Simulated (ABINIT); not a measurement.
# Zero-point renormalisation of the gap of BP (scaled on purpose to 1.08 of the tabulated volume) by perturbation theory

How far do phonons shift the band edges of BP (scaled on purpose to 1.08 of the tabulated volume), and how fast does the sum over wavevectors converge?

Method: DFT LDA, scalar-relativistic, plane waves, PseudoDojo norm-conserving pseudopotentials, in ABINIT 10.8.3.

**1. The starting structure**

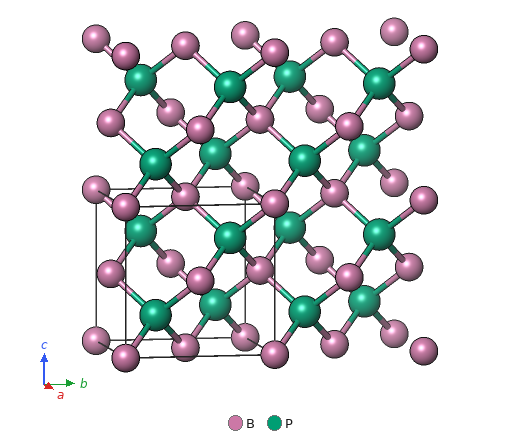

The cell as given, slightly off an axis (boron pink, phosphorus teal). 1×2×2 cells are drawn. This picture shows the conventional cell, with its axes. Bonds to atoms that aren't drawn are left out. Some periodic images of atoms are drawn too.

**2. Ground state**

The ground state, with its potential written out for the Sternheimer part of the self-energy.

File gs.abi:

```
# ground state
tolvrs 1.0d-16
prtden 1
prtwf 1

# basis, mesh and filling
ecut 38.0
ngkpt 8 8 8
nshiftk 1
shiftk 0.0 0.0 0.0
istwfk *1
occopt 1
nband 4
nstep 100
diemac 9.0
prtebands 0
prtgsr 0

# cell and atoms
acell 3*1.0 Angstrom
rprim 
    -2.327961254 0.0 2.327961254
    0.0 2.327961254 2.327961254
    -2.327961254 2.327961254 0.0
ntypat 2
znucl 5 15
natom 2
typat 1 2
xred 
    0.0 0.0 0.0
    0.25 0.25 0.25
pp_dirpath "./pseudo"
pseudos "B.upf, P.upf"

prtpot 1
```

Run with:

```bash
$ OMP_NUM_THREADS=1 mpirun -n 4 abinit gs.abi > gs.log
```

Numbers of over 12 decimals in the logs are rounded to 6 here.

Output:

```text
- input  file    -> gs.abi
- output file    -> gs.abo
- root for input  files -> gsi
- root for output files -> gso

 Symmetries : space group F-4 3 m (#216); Bravais cF (face-center cubic)
================================================================================
 Values of the parameters that define the memory need of the present run
     intxc =       0    ionmov =       0      iscf =       7    lmnmax =       6
     lnmax =       6     mgfft =      36  mpssoang =       3    mqgrid =    3001
[...]
0.04688    0.09375    0.04688    0.02344    0.01172
           xangst      0.0000000000E+00  0.0000000000E+00  0.0000000000E+00
[...]
xcart      0.0000000000E+00  0.0000000000E+00  0.0000000000E+00
                      -2.1996046009E+00  2.1996046009E+00  2.1996046009E+00
             xred      0.0000000000E+00  0.0000000000E+00  0.0000000000E+00
                       2.5000000000E-01  2.5000000000E-01  2.5000000000E-01
            znucl        5.00000   15.00000

================================================================================
[key lines of the parts left out:]
pressure_GPa:  -1.5723E+01
```

It took 4.2 s on 4 MPI ranks of Arm Neoverse V1, shared host; peak memory 0.07 GiB.

Numbers from this step:

```yaml
free_energy: -270.5013 eV
volume_per_atom: 12.62 Å³
pressure: -15.72 GPa
```

The run ends at a pressure of -15.72 GPa.

**3. Phonons and first-order potentials**

Phonons and first-order potentials on the 4×4×4 mesh, with the field response for the long-range dipole terms.

File dfpt.abi:

```
ndtset 9

# common to the responses
getwfk_filepath "gso_WFK"
nqpt 1
kptopt 3
rfphon 1
rfatpol 1 2
rfdir 1 1 1
tolvrs 1.0d-08
prtpot 1
prtwf 0
prepgkk 0

# d/dk
qpt1 0.0 0.0 0.0
kptopt1 2
rfphon1 0
rfelfd1 2
iscf1 -3
tolvrs1 0.0
tolwfr1 1.0d-18
prtwf1 1
prtpot1 0

# zone centre: displacements and field
qpt2 0.0 0.0 0.0
kptopt2 2
rfelfd2 3
getddk2 1

# the other wavevectors
qpt3 0.25 0.0 0.0
qpt4 0.5 0.0 0.0
qpt5 0.25 0.25 0.0
qpt6 0.5 0.25 0.0
qpt7 -0.25 0.25 0.0
qpt8 0.5 0.5 0.0
qpt9 -0.25 0.5 0.25
getwfq_filepath3 "gso_WFK"
getwfq_filepath4 "gso_WFK"
getwfq_filepath5 "gso_WFK"
getwfq_filepath6 "gso_WFK"
getwfq_filepath7 "gso_WFK"
getwfq_filepath8 "gso_WFK"
getwfq_filepath9 "gso_WFK"

# basis, mesh and filling
ecut 38.0
ngkpt 8 8 8
nshiftk 1
shiftk 0.0 0.0 0.0
istwfk *1
occopt 1
nband 4
nstep 100
diemac 9.0
prtebands 0
prtgsr 0

# cell and atoms
acell 3*1.0 Angstrom
rprim 
    -2.327961254 0.0 2.327961254
    0.0 2.327961254 2.327961254
    -2.327961254 2.327961254 0.0
ntypat 2
znucl 5 15
natom 2
typat 1 2
xred 
    0.0 0.0 0.0
    0.25 0.25 0.25
pp_dirpath "./pseudo"
pseudos "B.upf, P.upf"
```

Run with:

```bash
$ OMP_NUM_THREADS=1 mpirun -n 4 abinit dfpt.abi > dfpt.log
```

Output:

```text
- input  file    -> dfpt.abi
- output file    -> dfpt.abo
- root for input  files -> dfpti
- root for output files -> dfpto

 DATASET    1 : space group F-4 3 m (#216); Bravais cF (face-center cubic)
================================================================================
 Values of the parameters that define the memory need for DATASET  1 (RF).
     intxc =       0      iscf =      -3    lmnmax =       6     lnmax =       6
     mgfft =      36  mpssoang =       3    mqgrid =    3001     natom =       2
[...]
[...]
                       outvars : Printing only first  50 k-points.
           xangst      0.0000000000E+00  0.0000000000E+00  0.0000000000E+00
[...]
xcart      0.0000000000E+00  0.0000000000E+00  0.0000000000E+00
                      -2.1996046009E+00  2.1996046009E+00  2.1996046009E+00
             xred      0.0000000000E+00  0.0000000000E+00  0.0000000000E+00
                       2.5000000000E-01  2.5000000000E-01  2.5000000000E-01
            znucl        5.00000   15.00000

================================================================================
```

It took 14 min on 4 MPI ranks; peak memory 0.14 GiB.

ε∞:

```
9.56 0.00 0.00
0.00 9.56 0.00
0.00 0.00 9.56
```

The ε∞ is isotropic, 9.56.

**4. Bands for the sum, k-mesh 4×4×4**

The sum over wavevectors needs wavefunctions at k + q, with a few empty bands.

File nscf4_14.abi:

```
# bands on the mesh of the sum
iscf -2
getden_filepath "gso_DEN"
tolwfr 1.0d-16
nbdbuf 4
prtwf 1

# basis, mesh and filling
ecut 38.0
ngkpt 4 4 4
nshiftk 1
shiftk 0.0 0.0 0.0
istwfk *1
occopt 1
nband 18
nstep 100
diemac 9.0
prtebands 0
prtgsr 0

# cell and atoms
acell 3*1.0 Angstrom
rprim 
    -2.327961254 0.0 2.327961254
    0.0 2.327961254 2.327961254
    -2.327961254 2.327961254 0.0
ntypat 2
znucl 5 15
natom 2
typat 1 2
xred 
    0.0 0.0 0.0
    0.25 0.25 0.25
pp_dirpath "./pseudo"
pseudos "B.upf, P.upf"
```

Run with:

```bash
$ OMP_NUM_THREADS=1 mpirun -n 4 abinit nscf4_14.abi > nscf4_14.log
```

Output:

```text
- input  file    -> nscf4_14.abi
- output file    -> nscf4_14.abo
- root for input  files -> nscf4_14i
- root for output files -> nscf4_14o

 Symmetries : space group F-4 3 m (#216); Bravais cF (face-center cubic)
================================================================================
 Values of the parameters that define the memory need of the present run
     intxc =       0    ionmov =       0      iscf =      -2    lmnmax =       6
     lnmax =       6     mgfft =      36  mpssoang =       3    mqgrid =    3001
[...]
typat      1  2
              wtk        0.01563    0.12500    0.06250    0.09375    0.37500    0.18750
                         0.04688    0.09375
           xangst      0.0000000000E+00  0.0000000000E+00  0.0000000000E+00
[...]
xcart      0.0000000000E+00  0.0000000000E+00  0.0000000000E+00
                      -2.1996046009E+00  2.1996046009E+00  2.1996046009E+00
             xred      0.0000000000E+00  0.0000000000E+00  0.0000000000E+00
                       2.5000000000E-01  2.5000000000E-01  2.5000000000E-01
            znucl        5.00000   15.00000

================================================================================
```

The job ended after 3.4 s (4 MPI ranks; peak memory 0.07 GiB).

This step gave:

| Property | Result |
| --- | --- |
| gap on the mesh of this run | 1.445 eV |

**5. The electron–phonon self-energy, k-mesh 4×4×4, fine mesh 4×4×4**

The Fan–Migdal and Debye–Waller terms at the band edges. High empty bands enter by the Sternheimer equation, and the divergence of polar coupling at the zone centre is integrated analytically.

File eph_q4.abi:

```
# electron-phonon self-energy
optdriver 7
eph_task 4
getddb_filepath "merged_DDB"
getdvdb_filepath "merged_DVDB"
getwfk_filepath "nscf4_14o_WFK"
getpot_filepath "gso_POT"
ddb_ngqpt 4 4 4
eph_ngqpt_fine 4 4 4
eph_stern 1
eph_intmeth 1
zcut 0.01 eV
tmesh 0.0 100.0 9
gw_qprange 0
symsigma 1
eph_frohl_ntheta 12
nfreqsp 241
freqspmax 2.4 eV
prtphdos 0
mixprec 1
boxcutmin 1.1
tolwfr 1.0d-14

# basis, mesh and filling
ecut 38.0
ngkpt 4 4 4
nshiftk 1
shiftk 0.0 0.0 0.0
istwfk *1
occopt 1
nband 14
nstep 100
diemac 9.0
prtebands 0
prtgsr 0

# cell and atoms
acell 3*1.0 Angstrom
rprim 
    -2.327961254 0.0 2.327961254
    0.0 2.327961254 2.327961254
    -2.327961254 2.327961254 0.0
ntypat 2
znucl 5 15
natom 2
typat 1 2
xred 
    0.0 0.0 0.0
    0.25 0.25 0.25
pp_dirpath "./pseudo"
pseudos "B.upf, P.upf"
```

File mrgddb.in:

```
merged_DDB
merged
8
dfpto_DS2_DDB
dfpto_DS3_DDB
dfpto_DS4_DDB
dfpto_DS5_DDB
dfpto_DS6_DDB
dfpto_DS7_DDB
dfpto_DS8_DDB
dfpto_DS9_DDB
```

File mrgdv.in:

```
merged_DVDB
merged
28
dfpto_DS2_POT1
dfpto_DS2_POT4
dfpto_DS3_POT1
dfpto_DS3_POT2
dfpto_DS3_POT4
dfpto_DS3_POT5
dfpto_DS4_POT1
dfpto_DS4_POT2
dfpto_DS4_POT4
dfpto_DS4_POT5
dfpto_DS5_POT1
dfpto_DS5_POT4
dfpto_DS6_POT1
dfpto_DS6_POT2
dfpto_DS6_POT3
dfpto_DS6_POT4
dfpto_DS6_POT5
dfpto_DS6_POT6
dfpto_DS7_POT1
dfpto_DS7_POT3
dfpto_DS7_POT4
dfpto_DS7_POT6
dfpto_DS8_POT1
dfpto_DS8_POT4
dfpto_DS9_POT1
dfpto_DS9_POT2
dfpto_DS9_POT4
dfpto_DS9_POT5
```

Run with:

```bash
$ OMP_NUM_THREADS=1 mpirun -n 4 abinit eph_q4.abi > eph_q4.log
```

Output:

```text
- input  file    -> eph_q4.abi
- output file    -> eph_q4.abo
- root for input  files -> eph_q4i
- root for output files -> eph_q4o

 Symmetries : space group F-4 3 m (#216); Bravais cF (face-center cubic)
================================================================================
 Values of the parameters that define the memory need of the present run
     intxc =       0    ionmov =       0      iscf =       7    lmnmax =       6
     lnmax =       6     mgfft =      20  mpssoang =       3    mqgrid =    3001
[...]
tolwfr      1.00000000E-14
            tmesh      0.00000000E+00  1.00000000E+02  9.00000000E+00
            typat      1  2
           xangst      0.0000000000E+00  0.0000000000E+00  0.0000000000E+00
[...]
xcart      0.0000000000E+00  0.0000000000E+00  0.0000000000E+00
                      -2.1996046009E+00  2.1996046009E+00  2.1996046009E+00
             xred      0.0000000000E+00  0.0000000000E+00  0.0000000000E+00
                       2.5000000000E-01  2.5000000000E-01  2.5000000000E-01
             zcut      3.67493222E-04 Hartree
            znucl        5.00000   15.00000

================================================================================
```

Elapsed: 4.7 s, on 4 MPI ranks; peak memory 0.08 GiB; 18 s of CPU time.

Bands 1 to 4 are filled; E_QP and Z are left blank where the level sits near a pole and the linearised equation fails. Self energy, by row:

| T (K) | k1 | k2 | k3 | band | E_KS (eV) | E_QP (eV) | E_QP - E_KS (eV) | Re Sigma(E_KS) (eV) | Im Sigma(E_KS) (eV) | Z | Fan-Migdal (eV) | Debye-Waller (eV) |
| --- | --- | --- | --- | --- | --- | --- | --- | --- | --- | --- | --- | --- |
| 0 | 0 | 0 | 0 | 2 | 6.38 | 6.413 | 0.033 | 0.053 | 0 | 0.619 | -0.708 | 0.761 |
| 0 | 0 | 0 | 0 | 3 | 6.38 | 6.413 | 0.033 | 0.053 | 0 | 0.619 | -0.708 | 0.761 |
| 0 | 0 | 0 | 0 | 4 | 6.38 | 6.413 | 0.033 | 0.053 | 0 | 0.619 | -0.708 | 0.761 |
| 0 | 0 | 0 | 0 | 5 | 9.658 | 9.621 | -0.037 | -0.057 | -0.003 | 0.644 | -0.573 | 0.516 |
| 0 | 0 | 0 | 0 | 6 | 9.658 | 9.621 | -0.037 | -0.057 | -0.003 | 0.644 | -0.573 | 0.516 |
| 0 | 0 | 0 | 0 | 7 | 9.658 | 9.621 | -0.037 | -0.057 | -0.003 | 0.644 | -0.573 | 0.516 |
| 300 | 0 | 0 | 0 | 2 | 6.38 | 6.416 | 0.036 | 0.059 | -0.001 | 0.602 | -0.975 | 1.034 |
| 300 | 0 | 0 | 0 | 3 | 6.38 | 6.416 | 0.036 | 0.059 | -0.001 | 0.602 | -0.975 | 1.034 |
| 300 | 0 | 0 | 0 | 4 | 6.38 | 6.416 | 0.036 | 0.059 | -0.001 | 0.602 | -0.975 | 1.034 |
| 300 | 0 | 0 | 0 | 5 | 9.658 | 9.62 | -0.037 | -0.063 | -0.005 | 0.599 | -0.779 | 0.717 |
| 300 | 0 | 0 | 0 | 6 | 9.658 | 9.62 | -0.037 | -0.063 | -0.005 | 0.599 | -0.779 | 0.717 |
| 300 | 0 | 0 | 0 | 7 | 9.658 | 9.62 | -0.037 | -0.063 | -0.005 | 0.599 | -0.779 | 0.717 |
| 600 | 0 | 0 | 0 | 2 | 6.38 | 6.425 | 0.044 | 0.084 | -0.001 | 0.527 | -1.577 | 1.661 |
| 600 | 0 | 0 | 0 | 3 | 6.38 | 6.425 | 0.044 | 0.084 | -0.001 | 0.527 | -1.577 | 1.661 |
| 600 | 0 | 0 | 0 | 4 | 6.38 | 6.425 | 0.044 | 0.084 | -0.001 | 0.527 | -1.577 | 1.661 |
| 600 | 0 | 0 | 0 | 5 | 9.658 | - | - | -0.082 | -0.011 | - | -1.248 | 1.166 |
| 600 | 0 | 0 | 0 | 6 | 9.658 | - | - | -0.082 | -0.011 | - | -1.248 | 1.166 |
| 600 | 0 | 0 | 0 | 7 | 9.658 | - | - | -0.082 | -0.011 | - | -1.248 | 1.166 |
| 0 | 0.5 | 0.5 | 0 | 3 | 2.548 | 2.538 | -0.01 | -0.014 | -0.004 | 0.711 | -0.522 | 0.508 |
| 0 | 0.5 | 0.5 | 0 | 4 | 2.548 | 2.538 | -0.01 | -0.014 | -0.004 | 0.711 | -0.522 | 0.508 |
| 0 | 0.5 | 0.5 | 0 | 5 | 7.825 | 7.773 | -0.052 | -0.076 | -0.005 | 0.69 | -0.168 | 0.092 |
| 300 | 0.5 | 0.5 | 0 | 3 | 2.548 | 2.542 | -0.006 | -0.009 | -0.004 | 0.683 | -0.701 | 0.692 |
| 300 | 0.5 | 0.5 | 0 | 4 | 2.548 | 2.542 | -0.006 | -0.009 | -0.004 | 0.683 | -0.701 | 0.692 |
| 300 | 0.5 | 0.5 | 0 | 5 | 7.825 | 7.769 | -0.056 | -0.087 | -0.006 | 0.642 | -0.227 | 0.14 |
| 600 | 0.5 | 0.5 | 0 | 3 | 2.548 | 2.545 | -0.004 | -0.006 | -0.006 | 0.604 | -1.121 | 1.115 |
| 600 | 0.5 | 0.5 | 0 | 4 | 2.548 | 2.545 | -0.004 | -0.006 | -0.006 | 0.604 | -1.121 | 1.115 |
| 600 | 0.5 | 0.5 | 0 | 5 | 7.825 | 7.761 | -0.064 | -0.122 | -0.009 | 0.527 | -0.362 | 0.24 |

Non-adiabatic Allen-Heine-Cardona theory, fixed cell. Shift of the fundamental gap, on the mass shell against temperature:

| temperature (K) | shift of the fundamental gap, on the mass shell (meV) |
| --- | --- |
| 0 | -129 |
| 100 | -129 |
| 200 | -135 |
| 300 | -146 |
| 400 | -163 |
| 500 | -183 |
| 600 | -206 |
| 700 | -229 |
| 800 | -253 |

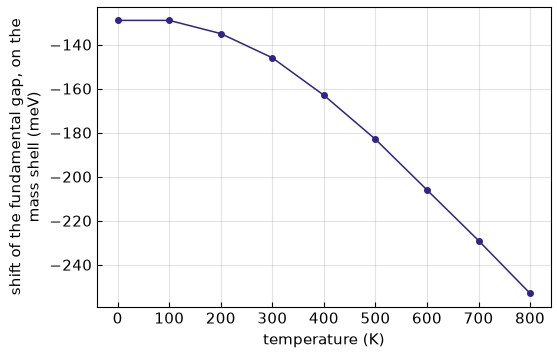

Shift of the fundamental gap, on the mass shell, plotted against temperature.

**6. The electron–phonon self-energy, k-mesh 8×8×8, fine mesh 8×8×8**

A denser mesh for the sum, with the potentials interpolated from the coarse one.

eph_q8.abi, as its differences from eph_q4.abi of step 5:

```diff
@@ -5,6 +5,6 @@
 getdvdb_filepath "merged_DVDB"
-getwfk_filepath "nscf4_14o_WFK"
+getwfk_filepath "nscf8_14o_WFK"
 getpot_filepath "gso_POT"
 ddb_ngqpt 4 4 4
-eph_ngqpt_fine 4 4 4
+eph_ngqpt_fine 8 8 8
 eph_stern 1
@@ -25,3 +25,3 @@
 ecut 38.0
-ngkpt 4 4 4
+ngkpt 8 8 8
 nshiftk 1
```

Run with:

```bash
$ OMP_NUM_THREADS=1 mpirun -n 4 abinit eph_q8.abi > eph_q8.log
```

Output:

```text
- input  file    -> eph_q8.abi
- output file    -> eph_q8.abo
- root for input  files -> eph_q8i
- root for output files -> eph_q8o

 Symmetries : space group F-4 3 m (#216); Bravais cF (face-center cubic)
================================================================================
 Values of the parameters that define the memory need of the present run
     intxc =       0    ionmov =       0      iscf =       7    lmnmax =       6
     lnmax =       6     mgfft =      20  mpssoang =       3    mqgrid =    3001
[...]
tolwfr      1.00000000E-14
            tmesh      0.00000000E+00  1.00000000E+02  9.00000000E+00
            typat      1  2
           xangst      0.0000000000E+00  0.0000000000E+00  0.0000000000E+00
[...]
xcart      0.0000000000E+00  0.0000000000E+00  0.0000000000E+00
                      -2.1996046009E+00  2.1996046009E+00  2.1996046009E+00
             xred      0.0000000000E+00  0.0000000000E+00  0.0000000000E+00
                       2.5000000000E-01  2.5000000000E-01  2.5000000000E-01
             zcut      3.67493222E-04 Hartree
            znucl        5.00000   15.00000

================================================================================
```

It took 12 s on 4 MPI ranks; peak memory 0.09 GiB; 47 s of CPU time.

Bands 1 to 4 are filled; E_QP and Z are left blank where the level sits near a pole and the linearised equation fails. Self energy, by row:

| T (K) | k1 | k2 | k3 | band | E_KS (eV) | E_QP (eV) | E_QP - E_KS (eV) | Re Sigma(E_KS) (eV) | Im Sigma(E_KS) (eV) | Z | Fan-Migdal (eV) | Debye-Waller (eV) |
| --- | --- | --- | --- | --- | --- | --- | --- | --- | --- | --- | --- | --- |
| 0 | 0 | 0 | 0 | 2 | 6.38 | 6.43 | 0.05 | 0.056 | -0.001 | 0.883 | -0.72 | 0.777 |
| 0 | 0 | 0 | 0 | 3 | 6.38 | 6.43 | 0.05 | 0.056 | -0.001 | 0.883 | -0.72 | 0.777 |
| 0 | 0 | 0 | 0 | 4 | 6.38 | 6.43 | 0.05 | 0.056 | -0.001 | 0.883 | -0.72 | 0.777 |
| 0 | 0 | 0 | 0 | 5 | 9.658 | - | - | -0.116 | -0.083 | - | -0.643 | 0.527 |
| 0 | 0 | 0 | 0 | 6 | 9.658 | - | - | -0.116 | -0.083 | - | -0.643 | 0.527 |
| 0 | 0 | 0 | 0 | 7 | 9.658 | - | - | -0.116 | -0.083 | - | -0.643 | 0.527 |
| 300 | 0 | 0 | 0 | 2 | 6.38 | 6.436 | 0.056 | 0.065 | -0.001 | 0.867 | -1.036 | 1.1 |
| 300 | 0 | 0 | 0 | 3 | 6.38 | 6.436 | 0.056 | 0.065 | -0.001 | 0.867 | -1.036 | 1.1 |
| 300 | 0 | 0 | 0 | 4 | 6.38 | 6.436 | 0.056 | 0.065 | -0.001 | 0.867 | -1.036 | 1.1 |
| 300 | 0 | 0 | 0 | 5 | 9.658 | - | - | -0.138 | -0.097 | - | -0.903 | 0.765 |
| 300 | 0 | 0 | 0 | 6 | 9.658 | - | - | -0.138 | -0.097 | - | -0.903 | 0.765 |
| 300 | 0 | 0 | 0 | 7 | 9.658 | - | - | -0.138 | -0.097 | - | -0.903 | 0.765 |
| 600 | 0 | 0 | 0 | 2 | 6.38 | 6.457 | 0.077 | 0.094 | -0.001 | 0.817 | -1.698 | 1.792 |
| 600 | 0 | 0 | 0 | 3 | 6.38 | 6.457 | 0.077 | 0.094 | -0.001 | 0.817 | -1.698 | 1.792 |
| 600 | 0 | 0 | 0 | 4 | 6.38 | 6.457 | 0.077 | 0.094 | -0.001 | 0.817 | -1.698 | 1.792 |
| 600 | 0 | 0 | 0 | 5 | 9.658 | - | - | -0.21 | -0.148 | - | -1.471 | 1.261 |
| 600 | 0 | 0 | 0 | 6 | 9.658 | - | - | -0.21 | -0.148 | - | -1.471 | 1.261 |
| 600 | 0 | 0 | 0 | 7 | 9.658 | - | - | -0.21 | -0.148 | - | -1.471 | 1.261 |
| 0 | 0.375 | 0.375 | 0 | 3 | 2.88 | - | - | 0.049 | -0.11 | - | -0.482 | 0.53 |
| 0 | 0.375 | 0.375 | 0 | 4 | 2.88 | - | - | 0.049 | -0.11 | - | -0.482 | 0.53 |
| 0 | 0.375 | 0.375 | 0 | 5 | 7.684 | 7.633 | -0.051 | -0.057 | -0.001 | 0.899 | -0.323 | 0.266 |
| 300 | 0.375 | 0.375 | 0 | 3 | 2.88 | - | - | 0.052 | -0.128 | - | -0.702 | 0.754 |
| 300 | 0.375 | 0.375 | 0 | 4 | 2.88 | - | - | 0.052 | -0.128 | - | -0.702 | 0.754 |
| 300 | 0.375 | 0.375 | 0 | 5 | 7.684 | 7.626 | -0.058 | -0.067 | -0.001 | 0.877 | -0.456 | 0.39 |
| 600 | 0.375 | 0.375 | 0 | 3 | 2.88 | - | - | 0.065 | -0.177 | - | -1.166 | 1.231 |
| 600 | 0.375 | 0.375 | 0 | 4 | 2.88 | - | - | 0.065 | -0.177 | - | -1.166 | 1.231 |
| 600 | 0.375 | 0.375 | 0 | 5 | 7.684 | 7.605 | -0.079 | -0.097 | -0.002 | 0.817 | -0.744 | 0.647 |

Non-adiabatic Allen-Heine-Cardona theory, fixed cell. Table of shift of the fundamental gap, on the mass shell by temperature:

| temperature (K) | shift of the fundamental gap, on the mass shell (meV) |
| --- | --- |
| 0 | -113 |
| 100 | -115 |
| 200 | -119 |
| 300 | -132 |
| 400 | -148 |
| 500 | -169 |
| 600 | -191 |
| 700 | -215 |
| 800 | -239 |

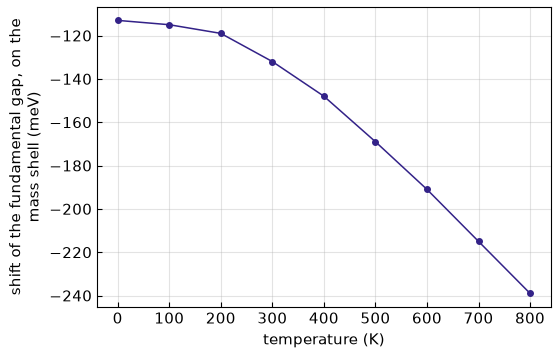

Shift of the fundamental gap, on the mass shell against temperature.

On the mass shell the zero-point shift moves by +16 meV from the mesh before. The band edge has moved to another point of the mesh, so part of the change comes from another state.

(Continued in part 2 of 2.)

[Launcher and loader lines and one remark on files are left out of these logs.]

[Logs are printed without paths, hosts, clocks, repeated set-up lines and the standing remarks that a program may print on its own settings, such as how far it seeks lower states.]

[Hosts, paths, dates, database ids (printed as entryN), source tags and the programs' standing remarks are cut or masked in the printed files.]
